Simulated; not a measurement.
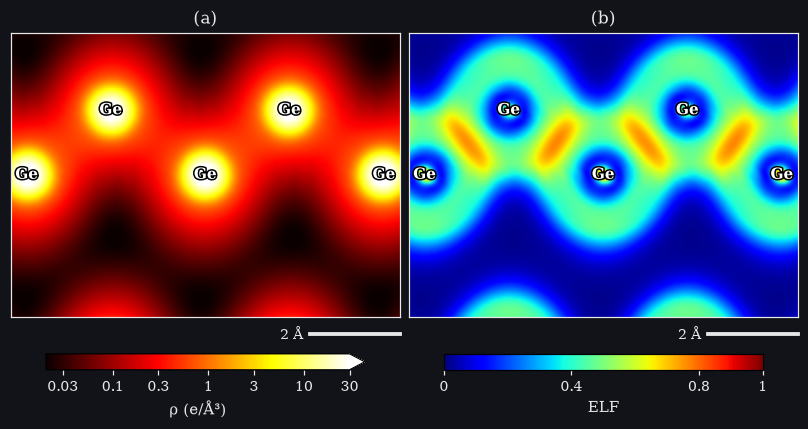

Figure. Ge. (a) valence electron density; (b) electron localisation function on the (011̄) plane of the conventional cell.

Space group P-1; not relaxed (largest force 1.8 eV/Å); PAW files of the earlier set (soft_1).

Theory: DFT LDA, scalar-relativistic, plane waves, PAW.

The density is the valence pseudo-density of a PAW calculation; it isn't the true density close to the nuclei.

The calculation's input:

```
crystal:
  lattice:
    - [0.0, 2.8107124513, 2.8107124513]
    - [2.8107124513, 0.0, 2.8107124513]
    - [2.8107124513, 2.8107124513, 0.0]
  atoms:
    - { symbol: Ge, position: [0.5116696391, 0.4883303609, 0.4824955413] }
    - { symbol: Ge, position: [0.7383303609, 0.7616696391, 0.7675044587] }
basis:
  ecutwfc: 420
kpoints:
  mp_grid: { grid: [14, 14, 14] }
hamiltonian:
  xc: lda
  pseudopotentials: { kind: paw, paw: { folder: soft_1 } }
scf:
  occupations: { method: gaussian, width: 0.15 }
output:
  forces: true
  stress: true
  eigenvalues: true
  write_density: true
  write_potential: true
  elf: true
  volumetric_format: npy
```

Run with:

```sh
dft run input.yaml --threads 1 --pin off --max-ram 2048MiB --backend cpu --events-out ev --progress --plain --runs-dir out
```

Below, planes, directions and counts refer to the conventional cell (a = 3.97 Å, b = 3.97 Å, c = 3.97 Å, α = 60.00°, β = 60.00°, γ = 60.00°).

> Describe what can be read from this map.

Atoms in the plane: Ge. Between the atoms the lowest density in this plane is 0.02 e/Å³. The features right at Ge lie inside the PAW spheres, where the map follows smoothed inner orbitals and isn't to be read closely.

The LDA single point behind this (2 atoms in its input) took 22 s of wall time on one thread of AMD EPYC 9R45 (Zen 5), with a peak memory of 1.1 GiB. The host was shared with other jobs. The program was a development build.
